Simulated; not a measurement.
**SiO2 (P3_121): P_Si, q = +1**

Aim: the structure, spin and electronic states of P_Si in SiO2 (P3_121) with charge +1. The model is a cell of 72 host atoms with 1 Si taken out and 1 P put in.

Method: plane-wave PAW DFT, r2SCAN; relaxation and single points of a defect supercell at fixed charge in a uniform background.

### Step 1. Starting point

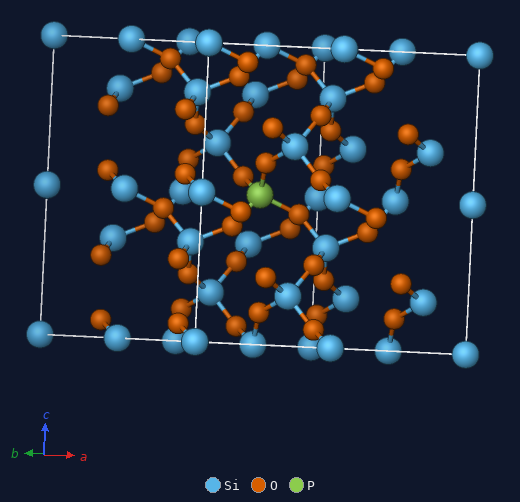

The starting structure, seen slightly off an axis (silicon blue, oxygen orange, phosphorus green). Bonds to atoms that aren't drawn are left out. Some periodic images of atoms are drawn too.

The cell holds 72 atoms: 23 Si, 48 O and 1 P. Its edges and angles: a = 9.842 Å, b = 9.842 Å, c = 10.833 Å, α = 90.0°, β = 90.0°, γ = 120.0°. It derives from SiO2 (space group P3_121). Nearest the centre at fractional (0.266, 0.266, 0.500): P10 at 0.00 Å, O9 at 1.61 Å, O14 at 1.61 Å, O16 at 1.62 Å, O4 at 1.62 Å, Si30 at 3.06 Å, Si38 at 3.06 Å, Si12 at 3.06 Å. The cell carries charge +1.

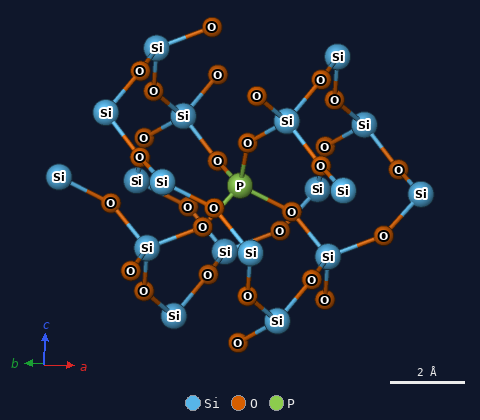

The atoms within 5 Å of the centre.

Known beforehand: the electronic dielectric constant, (2.49, 2.49, 2.52), and the static one, (4.64, 4.64, 4.86), computed on the host (DFPT, PBEsol, on the r2SCAN cell), and a cell off the functional's own equilibrium shifts the ionic part.

The cell's shortest repeat is 9.8 Å.

### Step 2. Geometry, r2SCAN

Each atom starts 0.05 Å or so off its site in a random direction: a symmetric start keeps its symmetry, and would miss off-centre moves and Jahn–Teller distortions. Forces are taken at one point at (¼, ¼, ¼). The cell holds 1 electron fewer than the neutral one, with a uniform background that keeps it neutral on the whole.

qp1.relax/input.yaml reads:

```yaml
crystal:
  lattice:
    - [9.84220413, 0.0, 0.0]
    - [-4.92110207, 8.52359881, 0.0]
    - [0.0, 0.0, 10.83306953]
  atoms:
    - { symbol: Si, position: [0.26551436, 0.26551436, 0.0] }
    - { symbol: Si, position: [0.0, 0.23448564, 0.33333333] }
    - { symbol: Si, position: [0.23448564, 0.0, 0.16666667] }
    - { symbol: O, position: [0.13451903, 0.2066065, 0.39229212] }
    - { symbol: O, position: [0.2933935, 0.42791253, 0.05895878] }
    - { symbol: O, position: [0.07208747, 0.36548097, 0.22562545] }
    - { symbol: O, position: [0.2066065, 0.13451903, 0.10770788] }
    - { symbol: O, position: [0.36548097, 0.07208747, 0.27437455] }
    - { symbol: O, position: [0.42791253, 0.2933935, 0.44104122] }
    - { symbol: P, position: [0.26551436, 0.26551436, 0.5] }
    - { symbol: Si, position: [0.0, 0.23448564, 0.83333333] }
    - { symbol: Si, position: [0.23448564, 0.0, 0.66666667] }
    - { symbol: O, position: [0.13451903, 0.2066065, 0.89229212] }
    - { symbol: O, position: [0.2933935, 0.42791253, 0.55895878] }
    - { symbol: O, position: [0.07208747, 0.36548097, 0.72562545] }
    - { symbol: O, position: [0.2066065, 0.13451903, 0.60770788] }
    - { symbol: O, position: [0.36548097, 0.07208747, 0.77437455] }
    - { symbol: O, position: [0.42791253, 0.2933935, 0.94104122] }
    - { symbol: Si, position: [0.26551436, 0.76551436, 0.0] }
    - { symbol: Si, position: [0.0, 0.73448564, 0.33333333] }
    - { symbol: Si, position: [0.23448564, 0.5, 0.16666667] }
    - { symbol: O, position: [0.13451903, 0.7066065, 0.39229212] }
    - { symbol: O, position: [0.2933935, 0.92791253, 0.05895878] }
    - { symbol: O, position: [0.07208747, 0.86548097, 0.22562545] }
    - { symbol: O, position: [0.2066065, 0.63451903, 0.10770788] }
    - { symbol: O, position: [0.36548097, 0.57208747, 0.27437455] }
    - { symbol: O, position: [0.42791253, 0.7933935, 0.44104122] }
    - { symbol: Si, position: [0.26551436, 0.76551436, 0.5] }
    - { symbol: Si, position: [0.0, 0.73448564, 0.83333333] }
    - { symbol: Si, position: [0.23448564, 0.5, 0.66666667] }
    - { symbol: O, position: [0.13451903, 0.7066065, 0.89229212] }
    - { symbol: O, position: [0.2933935, 0.92791253, 0.55895878] }
    - { symbol: O, position: [0.07208747, 0.86548097, 0.72562545] }
    - { symbol: O, position: [0.2066065, 0.63451903, 0.60770788] }
    - { symbol: O, position: [0.36548097, 0.57208747, 0.77437455] }
    - { symbol: O, position: [0.42791253, 0.7933935, 0.94104122] }
    - { symbol: Si, position: [0.76551436, 0.26551436, 0.0] }
    - { symbol: Si, position: [0.5, 0.23448564, 0.33333333] }
    - { symbol: Si, position: [0.73448564, 0.0, 0.16666667] }
    - { symbol: O, position: [0.63451903, 0.2066065, 0.39229212] }
    - { symbol: O, position: [0.7933935, 0.42791253, 0.05895878] }
    - { symbol: O, position: [0.57208747, 0.36548097, 0.22562545] }
    - { symbol: O, position: [0.7066065, 0.13451903, 0.10770788] }
    - { symbol: O, position: [0.86548097, 0.07208747, 0.27437455] }
    - { symbol: O, position: [0.92791253, 0.2933935, 0.44104122] }
    - { symbol: Si, position: [0.76551436, 0.26551436, 0.5] }
    - { symbol: Si, position: [0.5, 0.23448564, 0.83333333] }
    - { symbol: Si, position: [0.73448564, 0.0, 0.66666667] }
    - { symbol: O, position: [0.63451903, 0.2066065, 0.89229212] }
    - { symbol: O, position: [0.7933935, 0.42791253, 0.55895878] }
    - { symbol: O, position: [0.57208747, 0.36548097, 0.72562545] }
    - { symbol: O, position: [0.7066065, 0.13451903, 0.60770788] }
    - { symbol: O, position: [0.86548097, 0.07208747, 0.77437455] }
    - { symbol: O, position: [0.92791253, 0.2933935, 0.94104122] }
    - { symbol: Si, position: [0.76551436, 0.76551436, 0.0] }
    - { symbol: Si, position: [0.5, 0.73448564, 0.33333333] }
    - { symbol: Si, position: [0.73448564, 0.5, 0.16666667] }
    - { symbol: O, position: [0.63451903, 0.7066065, 0.39229212] }
    - { symbol: O, position: [0.7933935, 0.92791253, 0.05895878] }
    - { symbol: O, position: [0.57208747, 0.86548097, 0.22562545] }
    - { symbol: O, position: [0.7066065, 0.63451903, 0.10770788] }
    - { symbol: O, position: [0.86548097, 0.57208747, 0.27437455] }
    - { symbol: O, position: [0.92791253, 0.7933935, 0.44104122] }
    - { symbol: Si, position: [0.76551436, 0.76551436, 0.5] }
    - { symbol: Si, position: [0.5, 0.73448564, 0.83333333] }
    - { symbol: Si, position: [0.73448564, 0.5, 0.66666667] }
    - { symbol: O, position: [0.63451903, 0.7066065, 0.89229212] }
    - { symbol: O, position: [0.7933935, 0.92791253, 0.55895878] }
    - { symbol: O, position: [0.57208747, 0.86548097, 0.72562545] }
    - { symbol: O, position: [0.7066065, 0.63451903, 0.60770788] }
    - { symbol: O, position: [0.86548097, 0.57208747, 0.77437455] }
    - { symbol: O, position: [0.92791253, 0.7933935, 0.94104122] }
  host:
    repeats: [2, 2, 2]
    atoms:
      - { symbol: Si, position: [0.53102872, 0.53102872, 0.0] }
      - { symbol: Si, position: [0.0, 0.46897128, 0.66666667] }
      # ... 7 more atoms of the perfect host
total_charge: 1
basis:
  ecutwfc: 500
  xc_grid: 2
hamiltonian:
  xc: r2scan
  pseudopotentials: { kind: paw, paw: { folder: soft_1 } }
kpoints:
  mp_grid: { grid: [1, 1, 1], shift: [0.25, 0.25, 0.25] }
scf:
  occupations: { method: fixed }
  max_iter: 100
output:
  forces: true
  charged_corrections:
    epsilon: [2.49, 2.49, 2.52]
    static_epsilon: [4.64, 4.64, 4.86]
    defect_position: [0.265514, 0.265514, 0.5]
relax:
  f_tol: 0.02
  max_steps: 80
  random_displacement: { amplitude: 0.05, seed: 8798 }
checkpoint:
  write: "../qp1.relax.run"
  compress: false
  write_wavefunctions: true
  write_every: 100000
```

Run with:

```bash
$ dft run input.yaml --threads 4 --pin off --max-ram 15073MiB --backend cpu --events-out ev --progress --plain --runs-dir out
```

Numbers of over 12 decimals in the logs are rounded to 6 here.

The log of the run:

```text
[... repeated set-up lines and file paths are left out, and long positions are rounded to six places ...]
Engine: dft, aarch64-unknown-linux-gnu
Pseudopotentials: kind: paw
Pseudopotential: Si, paw, valence charge 4, recommended cutoff 500 eV (meta_gga), soft_1/Si.paw
Pseudopotential: O, paw, valence charge 6, recommended cutoff 500 eV (meta_gga), soft_1/O.paw
Pseudopotential: P, paw, valence charge 5, recommended cutoff 500 eV (meta_gga), soft_1/P.paw
Functional definition: r2SCAN
  parameter k0 = 0.174
  parameter k1 = 0.065
  parameter a1 = 4.9479
  exchange = r2scan_x(k0 = k0, k1 = k1, a1 = a1)
  correlation = r2scan_c
Crystal: 72 atoms, lattice volume = 908.797 Å³
Basis set: ecut = 500 eV, 23025 PW (Γ), exchange–correlation on 144×144×160 points (8 copies of the dense FFT grid, shifted against one another)
Bands: 264, of which v1, the nominal top of the filled ones, is band 192 counted from 1 (191 counted from 0)
Symmetry: 1 space group operations
k-points: 1
Non-local potential: Si, projectors of the file, l = 0: 2, l = 1: 2, l = 2: 1
Non-local potential: O, projectors of the file, l = 0: 2, l = 1: 2, l = 2: 1
Non-local potential: P, projectors of the file, l = 0: 2, l = 1: 2, l = 2: 1
PAW form: soft (Blöchl's): semilocal exchange-correlation on the pseudo side does not see the compensation charge
PAW frozen core: Si, regenerated for the run's functional (the file was generated under x = pbe(κ = 0.804, μ = 0.219515), c = pbe(β = 0.066725))
PAW frozen core: O, regenerated for the run's functional (the file was generated under x = pbe(κ = 0.804, μ = 0.219515), c = pbe(β = 0.066725))
PAW frozen core: P, regenerated for the run's functional (the file was generated under x = pbe(κ = 0.804, μ = 0.219515), c = pbe(β = 0.066725))
PAW one-centre angular grid: Si, 302 points (default); XC on 160 Gauss nodes
PAW one-centre angular grid: O, 302 points (default); XC on 160 Gauss nodes
PAW one-centre angular grid: P, 302 points (default); XC on 160 Gauss nodes
Initial density: superposition of atomic densities (chi_scale 0.1, normalization cell, long waves kept (reshape's long-wave potential 0.04 eV rms))
Initial wavefunctions: pseudopotential atomic-orbital guess
Functional: x = r2scan, c = r2scan; τ floored in thin density (d = 2e-4 eV/Å³)
SCF iter   1: F=—  HF=-42875.334412 eV  |F-HF|=—  |Δ(HF+E_count)|=         —  Δρ=1.36e-1  dr2=1.56e2  dr2_τ=1.68e1  ethr=3.10e-3  ⟨swp⟩=5.0  Hψ=868  notcnv=0  defer=67
preconditioner: auto → Resta (q_TF=auto, 2.363 Å⁻¹)  ε∞=2.6  [insulator: Δε(μ)=8.256 eV  Ē_g=19.290 eV  n_scr=212 (ndim 8)  ℏωp=24.1 eV  f_vac=0.005  ε∞_Penn≈2.6]
SCF iter   2: F=—  HF=-42837.608581 eV  |F-HF|=—  |Δ(HF+E_count)|=    3.77e1  Δρ=4.49e-2  dr2=9.45e0  dr2_τ=3.16e0  ethr=3.10e-3  ⟨swp⟩=4.0  Hψ=626  notcnv=0  defer=69
SCF iter   3: F=—  HF=-42840.464982 eV  |F-HF|=—  |Δ(HF+E_count)|=    2.86e0  Δρ=2.23e-2  dr2=2.56e0  dr2_τ=1.79e-1  ethr=2.46e-3  ⟨swp⟩=3.0  Hψ=282  notcnv=0  defer=69
SCF iter   4: F=—  HF=-42840.878709 eV  |F-HF|=—  |Δ(HF+E_count)|=   4.14e-1  Δρ=2.57e-3  dr2=3.98e-2  dr2_τ=5.99e-3  ethr=6.67e-4  ⟨swp⟩=5.0  Hψ=396  notcnv=0  defer=70
SCF iter   5: F=—  HF=-42840.887714 eV  |F-HF|=—  |Δ(HF+E_count)|=   9.00e-3  Δρ=1.44e-3  dr2=1.32e-2  dr2_τ=1.75e-3  ethr=1.04e-5  ⟨swp⟩=3.0  Hψ=490  notcnv=0  defer=70
SCF iter   6: F=—  HF=-42840.886571 eV  |F-HF|=—  |Δ(HF+E_count)|=   1.14e-3  Δρ=2.43e-4  dr2=4.78e-4  dr2_τ=5.03e-5  ethr=3.44e-6  ⟨swp⟩=3.0  Hψ=387  notcnv=0  defer=70
SCF iter   7: F=—  HF=-42840.887652 eV  |F-HF|=—  |Δ(HF+E_count)|=   1.08e-3  Δρ=8.00e-5  dr2=4.10e-5  dr2_τ=5.31e-6  ethr=1.24e-7  ⟨swp⟩=2.0  Hψ=456  notcnv=0  defer=69
SCF iter   8: F=-42840.887662 eV  HF=-42840.887664 eV  |F-HF|=2.21e-6  |Δ(HF+E_count)|=   1.20e-5  Δρ=3.27e-5  dr2=6.73e-6  dr2_τ=9.02e-7  ethr=2.60e-9  ⟨swp⟩=5.0  Hψ=985  notcnv=0
SCF 1 converged in 8 iterations: F = -42840.887662 eV  dr2 = 6.73e-6
  greatest PAW one-centre occupation: 0.874 electrons in one spin orbital (limit 2), on the O atom at site 51 (counted from 0), in its partial waves of l = 0
relax step   1: F+E_penalty+E_count = -42840.88766192 eV  Δ(F+E_penalty+E_count) = +0.000e0 eV  max|allowed force component| = 5.584e0 eV/Å  Δτ_max = 0.0000 Å  (8 SCF iters, dr2 threshold 1.00e-5 eV, accepted)
[... the SCF cycles and remarks between the steps are left out from here to the last step ...]
relax step   2: F+E_penalty+E_count = -42843.31052721 eV  Δ(F+E_penalty+E_count) = -2.423e0 eV  max|allowed force component| = 3.418e0 eV/Å  Δτ_max = 0.0550 Å  (6 SCF iters, dr2 threshold 1.00e-4 eV, accepted)
relax step   3: F+E_penalty+E_count = -42844.92082819 eV  Δ(F+E_penalty+E_count) = -1.610e0 eV  max|allowed force component| = 1.060e0 eV/Å  Δτ_max = 0.2000 Å  (7 SCF iters, dr2 threshold 1.00e-4 eV, accepted)
relax step   4: F+E_penalty+E_count = -42845.07933013 eV  Δ(F+E_penalty+E_count) = -1.585e-1 eV  max|allowed force component| = 1.879e-1 eV/Å  Δτ_max = 0.0819 Å  (6 SCF iters, dr2 threshold 1.00e-4 eV, accepted)
relax step   5: F+E_penalty+E_count = -42845.08337214 eV  Δ(F+E_penalty+E_count) = -4.042e-3 eV  max|allowed force component| = 7.104e-2 eV/Å  Δτ_max = 0.0079 Å  (5 SCF iters, dr2 threshold 2.21e-6 eV, accepted)
relax step   6: F+E_penalty+E_count = -42845.08572639 eV  Δ(F+E_penalty+E_count) = -2.354e-3 eV  max|allowed force component| = 2.548e-2 eV/Å  Δτ_max = 0.0223 Å  (8 SCF iters, accepted)
SCF iter   1: F=—  HF=-42845.083823 eV  |F-HF|=—  |Δ(HF+E_count)|=         —  Δρ=5.89e-4  dr2=2.00e-3  dr2_τ=2.50e-2  ethr=4.98e-6  ⟨swp⟩=5.0  Hψ=669  notcnv=0  defer=70
SCF iter   2: F=—  HF=-42845.085432 eV  |F-HF|=—  |Δ(HF+E_count)|=   1.61e-3  Δρ=3.38e-4  dr2=6.85e-4  dr2_τ=3.51e-5  ethr=5.20e-7  ⟨swp⟩=2.0  Hψ=466  notcnv=0  defer=70
SCF iter   3: F=—  HF=-42845.085316 eV  |F-HF|=—  |Δ(HF+E_count)|=   1.16e-4  Δρ=9.95e-5  dr2=5.15e-5  dr2_τ=7.48e-6  ethr=1.78e-7  ⟨swp⟩=2.0  Hψ=388  notcnv=0  defer=70
SCF iter   4: F=—  HF=-42845.086063 eV  |F-HF|=—  |Δ(HF+E_count)|=   7.47e-4  Δρ=3.70e-5  dr2=5.40e-6  dr2_τ=5.24e-7  ethr=1.34e-8  ⟨swp⟩=3.0  Hψ=452  notcnv=0  defer=68
SCF iter   5: F=—  HF=-42845.086068 eV  |F-HF|=—  |Δ(HF+E_count)|=   5.07e-6  Δρ=1.18e-5  dr2=9.85e-7  dr2_τ=1.22e-7  ethr=1.41e-9  ⟨swp⟩=2.0  Hψ=388  notcnv=0  defer=68
SCF iter   6: F=-42845.086068 eV  HF=-42845.086068 eV  |F-HF|=1.83e-9  |Δ(HF+E_count)|=   1.43e-7  Δρ=2.16e-6  dr2=3.15e-8  dr2_τ=1.64e-9  ethr=2.60e-11  ⟨swp⟩=4.0  Hψ=1129  notcnv=0
SCF 7 converged in 6 iterations: F = -42845.086068 eV  dr2 = 3.15e-8
relax step   7: F+E_penalty+E_count = -42845.08606783 eV  Δ(F+E_penalty+E_count) = -3.414e-4 eV  max|allowed force component| = 1.429e-2 eV/Å  Δτ_max = 0.0093 Å  (6 SCF iters, accepted)
NSCF: frozen V_eff on 1 k-points
the band table was solved once a step of the walk had ended and its energy, with any forces and stress, was formed, with the checks that follow a solve (1418 applications of the Hamiltonian). They found nothing against the state; [...]
iter 1 solved again at ethr=8.17e-12 eV; its pass at ethr=3.10e-3 eV (dr2=3.14e-8 eV) is discarded
SCF iter   1: F=—  HF=-42845.086068 eV  |F-HF|=—  |Δ(HF+E_count)|=         —  Δρ=2.16e-6  dr2=3.14e-8  dr2_τ=1.64e-9  ethr=8.17e-12  ⟨swp⟩=1.0  Hψ=734  notcnv=0
SCF iter   2: F=-42845.086068 eV  HF=-42845.086068 eV  |F-HF|=1.52e-9  |Δ(HF+E_count)|=   2.52e-9  Δρ=1.05e-6  dr2=8.32e-9  dr2_τ=3.29e-10  ethr=8.17e-12  ⟨swp⟩=4.0  Hψ=702  notcnv=0
SCF 8 converged in 2 iterations: F = -42845.086068 eV  dr2 = 8.32e-9
NSCF: frozen V_eff on 1 k-points
the band table was solved once a step of the walk had ended and its energy, with any forces and stress, was formed, with the checks that follow a solve (934 applications of the Hamiltonian). They found nothing against the state; [...]
SCF converged after 2 iterations
Free energy (F): -42845.086068 eV
Harris-Foulkes:  -42845.086068 eV  (|F-HF|=1.52e-9)
Internal energy: -42845.086068 eV  (E = F + TS)
E sigma→0 (E₀):  -42845.086068 eV
Fermi energy:    2.058984 eV
--- Per-component energies (eV) ---
  E_band       = -1976.566488
  E_kinetic    = 9418.807348
  E_local      = -23608.344768  (includes V_loc(G=0)·N_el)
  E_nonlocal   = 2994.846441
  E_hartree    = 8664.360416
  E_xc         = -4727.731033
  E_vxc        = -6225.156868  (∫ρ·V_xc dr)
  E_paw        = -20450.862686  (= ΣΔE_a)
  E_vpaw       = -2275.270601  (= ΣTr[D̂ρ^β])
  E_aug_tail   = 0.013643  (compensation charges beyond the density's cutoff)
  E_vtau       = 389.817409  (kinetic-family band-sum trace: ∫τ·v_τ [+ j·A + Jᵃ·Aᵃ] dr)
  E_ewald      = -15132.793451
  E_core_change = -3.381978  (= ΣΔE_core)
  E_smearing   = -0.000000  (= −TS)
  E_closure    = -0.000000  (closes the sum)
  E_deformation_potential = 11.841521  (in the stress; not in F)
  Σ components = -42845.086068   (vs F -42845.086068, Δ=0.00e0)
--- Forces (eV/Å), atoms counted from 1 ---
  atom   1  Si    -0.00042734     0.00041419    -0.00022497
  atom   2  Si    -0.00018950     0.00249827    -0.00043191
  [... 1 atom left out ...]
  atom   4  O     -0.00444623    -0.00047495    -0.00305056
  [... 4 atoms left out ...]
  atom   9  O     -0.00513792    -0.00261042     0.00339228
  atom  10  P      0.00915517     0.01424759    -0.00035353
  [... 1 atom left out ...]
  atom  12  Si     0.00222126     0.00050768     0.00113028
  [... 1 atom left out ...]
  atom  14  O     -0.00060824    -0.00676160    -0.00346048
  [... 1 atom left out ...]
  atom  16  O      0.00300099    -0.00444990     0.00322574
  [... 13 atoms left out ...]
  atom  30  Si    -0.00333098    -0.00132531     0.00028124
  [... 1 atom left out ...]
  atom  32  O      0.00068706    -0.00141613     0.00132947
  [... 5 atoms left out ...]
  atom  38  Si     0.00087257    -0.00282936    -0.00095687
  [... 34 atoms left out ...]
  max |Σ_I F_I| component: 6.99e-4 eV/Å
--- Charged-cell corrections in eV (Makov–Payne, q = +1.000 e, ε = [4.640, 4.640, 4.860]) ---
  F (periodic)     = -42845.086068  (uncorrected; the corrections below are reported, never added to it)
  E_corr1          = +0.447975  (monopole, q²α_M/2ε̄L, of the cell on which ε is isotropic)
  F Makov-Payne    = -42844.638093  (F + E_corr1; no measured alignment; for a localised charge, not one spread in a band: unchecked)
  no potential alignment in this run, which stands beside a crystal: run the host's input off dft write-host-input, and read the two finished runs by dft place-levels (neither reads a slab, a wire or a sheet, whose cell leaves a vacuum)
--- Band table (eV) ---
  k-point 0: bands = ["-20.5249", "-18.4986", "-18.4619", "-18.4384", [... 256 left out ...] "14.8514", "14.9516", "14.9763", "15.0763"]
--- Relaxed structure (7 steps of the walk, 7 accepted, 0 SCFs on fresh bases) ---
  F+E_penalty+E_count = -42845.08606783 eV   max|allowed force component| = 1.429e-2 eV/Å
  atoms:
    - { symbol: Si, position: [0.264440, 0.264085, -0.000332] }
    - { symbol: Si, position: [-0.004019, 0.235093, 0.333332] }
    [... 1 atom left out ...]
    - { symbol: O, position: [0.132489, 0.205951, 0.400420] }
    [... 4 atoms left out ...]
    - { symbol: O, position: [0.413244, 0.289715, 0.440219] }
    - { symbol: P, position: [0.259885, 0.259669, 0.499598] }
    [... 1 atom left out ...]
    - { symbol: Si, position: [0.235313, -0.004160, 0.665886] }
    [... 1 atom left out ...]
    - { symbol: O, position: [0.290168, 0.413117, 0.558967] }
    [... 1 atom left out ...]
    - { symbol: O, position: [0.206071, 0.132281, 0.598797] }
    [... 13 atoms left out ...]
    - { symbol: Si, position: [0.233122, 0.495717, 0.667938] }
    [... 1 atom left out ...]
    - { symbol: O, position: [0.290741, 0.922489, 0.558404] }
    [... 5 atoms left out ...]
    - { symbol: Si, position: [0.495855, 0.232615, 0.331307] }
    [... 34 atoms left out ...]
```

Run time: 2 min. Hardware: 4 threads of Arm Neoverse V2, shared host; peak memory 2.1 GiB; 7.9 min of CPU time.

[end of part 1 of 2]

[Logs are printed without paths, hosts, clocks, repeated set-up lines and the standing remarks that a program may print on its own settings, such as how far it seeks lower states.]

[Hosts, paths, dates, database ids (printed as entryN), source tags and the programs' standing remarks are cut or masked in the printed files.]

[A defect's name tells the site on which it was built; relaxed atoms can leave that site.]

[For some hosts the program warned that the k-mesh of the response run may be too coarse for force constants and the static dielectric constant; such warnings are not shown here.]
